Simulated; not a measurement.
# Neighbours in EuFe₂As₂, shell by shell

EuFe₂As₂, tetragonal, space group I4/mmm (No. 139), with a = 3.931 Å and c = 10.350 Å. Cell and atoms were relaxed with PBEsol.

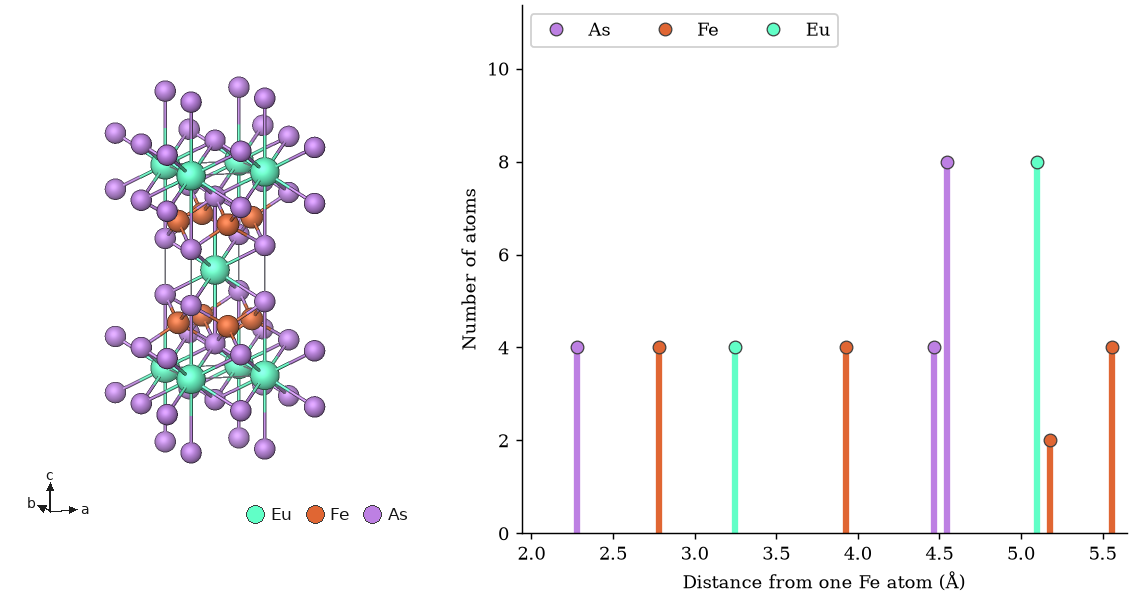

Counting outward from one Fe, the atoms come in shells: 4 As at 2.28 Å, 4 Fe at 2.78 Å, 4 Eu at 3.25 Å and 4 Fe at 3.93 Å. A pair distribution function has its peaks at these distances, each broadened by the atoms' motion. The nearest other Fe atoms lie 2.78 Å away, 1.22 times as far as the first shell.

| distance (Å) | element | atoms |
| --- | --- | --- |
| 2.282 | As | 4 |
| 2.779 | Fe | 4 |
| 3.249 | Eu | 4 |
| 3.931 | Fe | 4 |
| 4.470 | As | 4 |
| 4.545 | As | 8 |
| 5.100 | Eu | 8 |
| 5.175 | Fe | 2 |
| 5.559 | Fe | 4 |

The run (cell relaxation, PBEsol, spin-polarised, EuFe2As2, 5 atoms, k-mesh 8×8×8, cutoff 420 eV) took 1.9 min on 8 threads of Arm Neoverse V1, shared host.
